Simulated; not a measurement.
# Neighbours in ScAl₃, shell by shell

ScAl₃, cubic, space group Pm3̄m (No. 221), with a = 4.071 Å. Cell and atoms were relaxed with PBEsol.

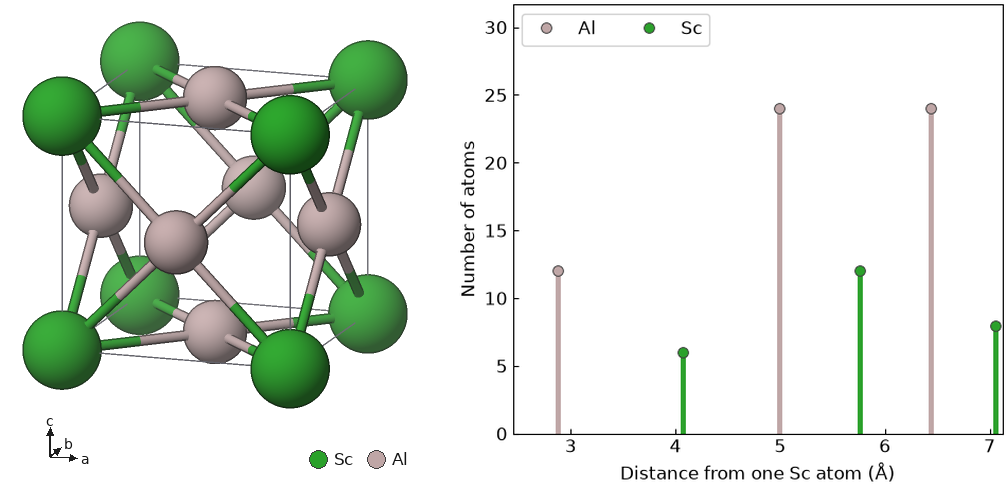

Counting outward from one Sc, the atoms come in shells: 12 Al at 2.88 Å, 6 Sc at 4.07 Å, 24 Al at 4.99 Å and 12 Sc at 5.76 Å. A pair distribution function has its peaks at these distances, each broadened by the atoms' motion. The nearest other Sc atoms lie 4.07 Å away, 1.41 times as far as the first shell.

| distance (Å) | element | atoms |
| --- | --- | --- |
| 2.879 | Al | 12 |
| 4.071 | Sc | 6 |
| 4.986 | Al | 24 |
| 5.758 | Sc | 12 |
| 6.437 | Al | 24 |
| 7.052 | Sc | 8 |

Cost of the run (cell relaxation, PBEsol, ScAl3, 4 atoms, k-mesh 10×10×10, cutoff 420 eV): 3.3 s of wall time on 4 threads of Arm Neoverse V2, shared host.
